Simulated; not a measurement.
# ZnAu: reflectivity from infrared to ultraviolet

ZnAu, cubic, space group Pm3̄m (No. 221), with a = 3.147 Å. The response was computed with LDA, for independent particles, on a mesh of 14 × 14 × 14 k-points. The carriers enter as a Drude term with a damping of 0.05 eV, which is set by hand.

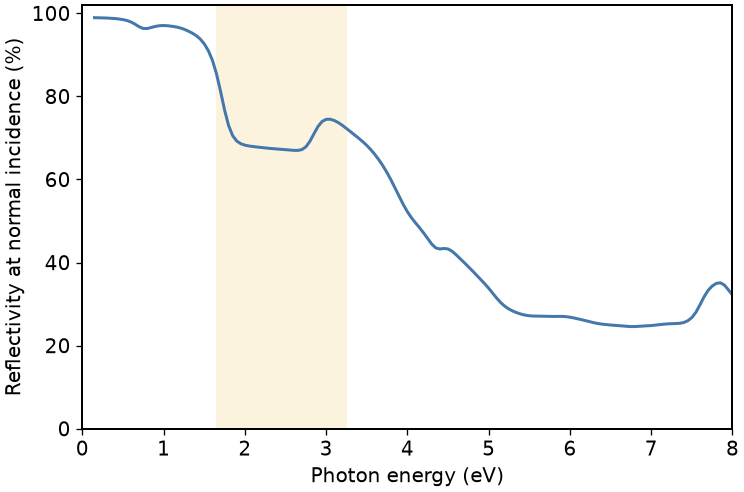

At 0.5 eV the metal reflects 98 % of the light. Within the visible range (shaded) the value runs between 67 and 85 %. Reflectivity falls under one half at 4.1 eV. The carriers alone would have a plasma energy of 9.4 eV; transitions between bands shape the curve as well.

Local fields are left out. Spin–orbit coupling, sizeable for Au, isn't included.

Run time: 36 s on 4 threads of Intel Xeon at 2.50GHz (Skylake/Cascade Lake), shared host (SCF and optical response, LDA, ZnAu, 2 atoms, k-mesh 10×10×10, cutoff 420 eV, dense mesh 14×14×14).
